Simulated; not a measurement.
# ε₂ of NaScSe₂: r²SCAN, LDA and PBE compared

NaScSe₂, trigonal, space group R3̄m (No. 166); a = 3.919 Å and c = 20.708 Å. The same cell was run with r²SCAN, LDA and PBE on 8 × 8 × 8 k-points, for independent particles. The plot shows ε₂ for a field along the optic axis.

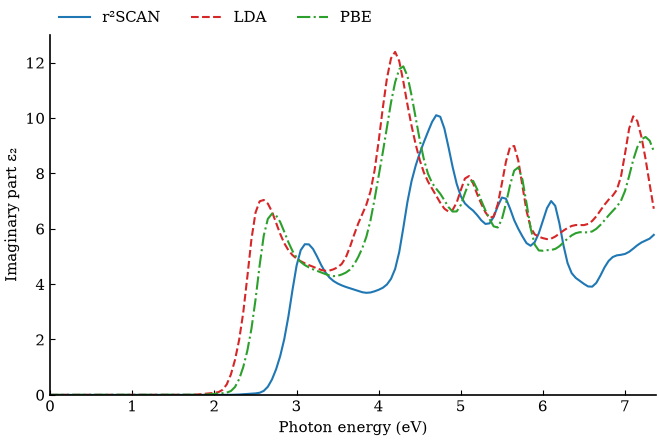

| functional | smallest vertical gap (eV) | ε∞, field along the optic axis |
| --- | --- | --- |
| r²SCAN | 2.31 | 6.00 |
| LDA | 1.82 | 7.24 |
| PBE | 1.93 | 6.89 |

r²SCAN opens the widest vertical gap, 2.31 eV, 0.49 eV more than LDA, and has the lowest ε∞. Small bumps can be left over from the k-mesh. The attraction between electron and hole is left out; it would move strength to lower energies. Local fields are left out. With r²SCAN the smallest gap of all, 1.68 eV on the mesh, is indirect; the weak absorption that sets in there needs phonons and is missing here. All of these functionals as a rule give too small a gap.

Unless a measurement is named, the values are calculated.

What the underlying runs cost (SCF and optical response, NaScSe2, 4 atoms, k-mesh 7×7×7, dense mesh 8×8×8), all on 4 threads of Intel Xeon Platinum 8488C (Sapphire Rapids), shared host:

| level | cutoff | wall time |
| --- | --- | --- |
| PBE | 420 eV | 68 s |
| LDA | 420 eV | 69 s |
| r2SCAN | 500 eV | 84 s |
